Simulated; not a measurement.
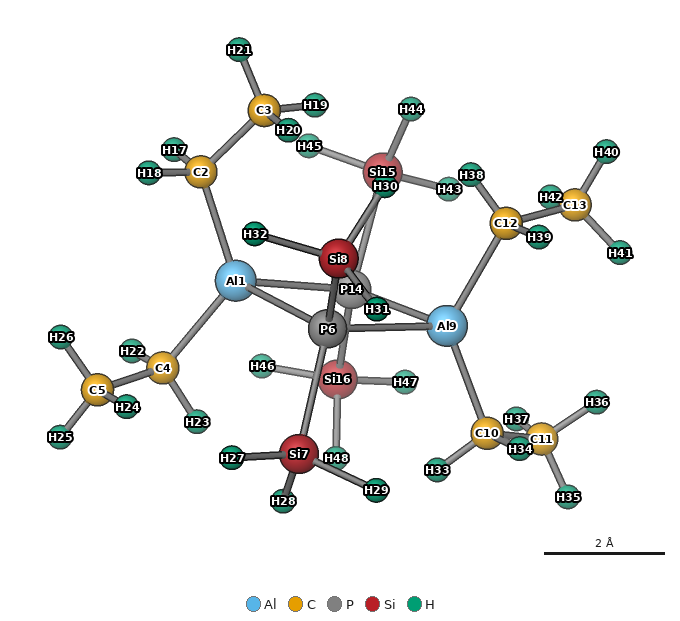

**Figure 1.** The input geometry (ball-and-stick view, seen at a tilt; atoms are numbered from 1 in the order of the input). Sticks mark near contacts.

## Run report: C8H32Al2P2Si4, single-point calculation

C8H32Al2P2Si4, multiplicity 3, computed with UKS wB97/cc-pVDZ.

The geometry was changed on purpose from one at this level: PBE-D4/def2-SVP.

**The program's output**
```
Functional definition: wB97
  name "wB97"
  cite "Chai & Head-Gordon, J. Chem. Phys. 128, 084106 (2008) doi:10.1063/1.2834918"
  cite "Becke, J. Chem. Phys. 107, 8554 (1997) doi:10.1063/1.475007"
  parameter omega = 0.4/bohr
  parameter cx1 = 1.13116
  parameter cx2 = -2.74915
  parameter cx3 = 12.0900
  parameter cx4 = -5.71642
  parameter css1 = -2.55352
  parameter css2 = 11.8926
  parameter css3 = -26.9452
  parameter css4 = 17.0927
  parameter cos1 = 3.99051
  parameter cos2 = -17.0066
  parameter cos3 = 1.07292
  parameter cos4 = 8.88211
  # The coefficients of nought are those of the uniform gas.
  exchange = spin_sum(e_x_unif_sr(omega)*poly(b97_u_x, 1, cx1, cx2, cx3, cx4)) + exact_x_lr(omega)
  correlation = spin_sum(e_c_pw_same_spin*poly(b97_u_same, 1, css1, css2, css3, css4))
      + integral(e_c_pw_opposite_spin*poly(b97_u_opposite, 1, cos1, cos2, cos3, cos4))
these checks for a lower state are left out or cut short: stability, starts, cluster_reference, orbital_swaps, neighbouring_geometries, increment
2200 factors; integrals over basis functions are off by at most 3.5e-1 eV
2200 factors; integrals over basis functions are off by at most 3.1e-6 eV
mean field evaluation 1: about -72082.4761 eV, gradient 4.2e1 eV
mean field evaluation 2: about -72087.7501 eV, gradient 3.1e1 eV
mean field evaluation 4: about -72093.2196 eV, gradient 2.6e0 eV
mean field evaluation 8: about -72093.4314 eV, gradient 5.2e-1 eV
mean field evaluation 16: about -72093.4854 eV, gradient 2.6e-2 eV
mean field evaluation 32: about -72093.4856 eV, gradient 2.7e-4 eV
mean field -72093.48558129 eV, -2649.3867283927 hartree, gradient 7.6e-6 eV, S^2 2.013177; 0 other end points of the search recorded, 0 dependent functions left out
reference -72093.48556044 eV, -2649.3867276265 hartree; 97, 95 occupied and 319, 321 virtual orbitals, 2200 factors
Total energy: -72093.48556044 eV, -2649.3867276265 hartree
Checks for a lower state left out: stability, starts, cluster_reference, orbital_swaps, neighbouring_geometries, increment
```

The run was set up as follows.

**Input**
```yaml
crystal:
  periodic: [false, false, false]
  atoms:
    - {symbol: Al, position_ang: [-1.240392, 0.776242, -1.288773]}
    - {symbol: C, position_ang: [-3.063941, 0.064033, -1.270012]}
    - {symbol: C, position_ang: [-3.389446, -1.119056, -0.309363]}
    - {symbol: C, position_ang: [-0.612364, 2.121257, -2.560925]}
    - {symbol: C, position_ang: [-0.713454, 1.789115, -4.079759]}
    - {symbol: P, position_ang: [0.406558, -1.180032, -1.348399]}
    - {symbol: Si, position_ang: [2.059556, -0.806201, -2.804644]}
    - {symbol: Si, position_ang: [-0.315947, -3.303614, -1.752432]}
    - {symbol: Al, position_ang: [1.172718, -0.698759, 0.999820]}
    - {symbol: C, position_ang: [3.026704, -0.086439, 1.025101]}
    - {symbol: C, position_ang: [3.425486, 0.599978, 2.307254]}
    - {symbol: C, position_ang: [0.216089, -2.072391, 2.168611]}
    - {symbol: C, position_ang: [0.401179, -1.790856, 3.683696]}
    - {symbol: P, position_ang: [-0.325449, 1.283331, 0.904839]}
    - {symbol: Si, position_ang: [-1.901987, 1.437732, 2.638975]}
    - {symbol: Si, position_ang: [0.698469, 3.241214, 0.974352]}
    - {symbol: H, position_ang: [-3.703308, 0.893359, -1.022473]}
    - {symbol: H, position_ang: [-3.398328, -0.193988, -2.320725]}
    - {symbol: H, position_ang: [-3.129576, -0.888137, 0.741664]}
    - {symbol: H, position_ang: [-2.799451, -2.026008, -0.628008]}
    - {symbol: H, position_ang: [-4.462926, -1.409198, -0.329859]}
    - {symbol: H, position_ang: [-1.216975, 3.089941, -2.347389]}
    - {symbol: H, position_ang: [0.419149, 2.419409, -2.314912]}
    - {symbol: H, position_ang: [-0.125877, 0.844959, -4.305526]}
    - {symbol: H, position_ang: [-0.363018, 2.575071, -4.699726]}
    - {symbol: H, position_ang: [-1.758073, 1.564595, -4.335817]}
    - {symbol: H, position_ang: [1.667537, -1.130538, -4.176386]}
    - {symbol: H, position_ang: [2.485333, 0.619339, -2.675512]}
    - {symbol: H, position_ang: [3.296768, -1.754049, -2.398680]}
    - {symbol: H, position_ang: [-1.028096, -3.790916, -0.564248]}
    - {symbol: H, position_ang: [0.830235, -4.080644, -2.049644]}
    - {symbol: H, position_ang: [-1.305794, -3.299260, -2.945814]}
    - {symbol: H, position_ang: [3.147918, 0.499981, 0.173992]}
    - {symbol: H, position_ang: [3.624078, -1.096915, 0.831855]}
    - {symbol: H, position_ang: [4.466654, 0.849960, 2.348301]}
    - {symbol: H, position_ang: [3.349612, -0.076988, 3.190305]}
    - {symbol: H, position_ang: [2.829704, 1.438609, 2.566617]}
    - {symbol: H, position_ang: [-0.766349, -2.213585, 1.946516]}
    - {symbol: H, position_ang: [0.789825, -3.090171, 1.985700]}
    - {symbol: H, position_ang: [-0.088125, -2.538698, 4.279622]}
    - {symbol: H, position_ang: [1.446435, -1.726162, 4.030249]}
    - {symbol: H, position_ang: [-0.027171, -0.778986, 3.943338]}
    - {symbol: H, position_ang: [-1.223030, 1.893044, 3.872858]}
    - {symbol: H, position_ang: [-2.488369, 0.058340, 2.903229]}
    - {symbol: H, position_ang: [-2.963104, 2.363507, 2.183400]}
    - {symbol: H, position_ang: [-0.189176, 4.284161, 0.428940]}
    - {symbol: H, position_ang: [1.188645, 3.570282, 2.289795]}
    - {symbol: H, position_ang: [1.913772, 3.036428, 0.069803]}
basis:
  gaussian: {orbitals: cc-pVDZ, fitting: {mean_field: def2-universal-jkfit}}
magnetization: {spin_polarized: true, initial_magnetization: 2}
hamiltonian: {xc: {name: wB97}}
scf: {lower_state_search: off}
```

Launch command:
```bash
dft run in.yaml --threads 2 --pin off --events-out ev --progress --plain --max-ram 32768MiB --backend cuda --devices 0, --max-vram 18GiB
```

**Key numbers**

| quantity | value |
| --- | --- |
| outcome | converged |
| total energy | −72093.4856 eV |
| ⟨S²⟩ | 2.013 |
| hardware | 2 CPU threads and a GPU, shared host |
| wall time | 19 s (CPU time 21 s) |
| peak memory | 1.1 GiB |

Hardware: one NVIDIA H100 GPU, with 2 threads of AMD EPYC 7R13. The machine and GPU were shared, and the program was a development build.
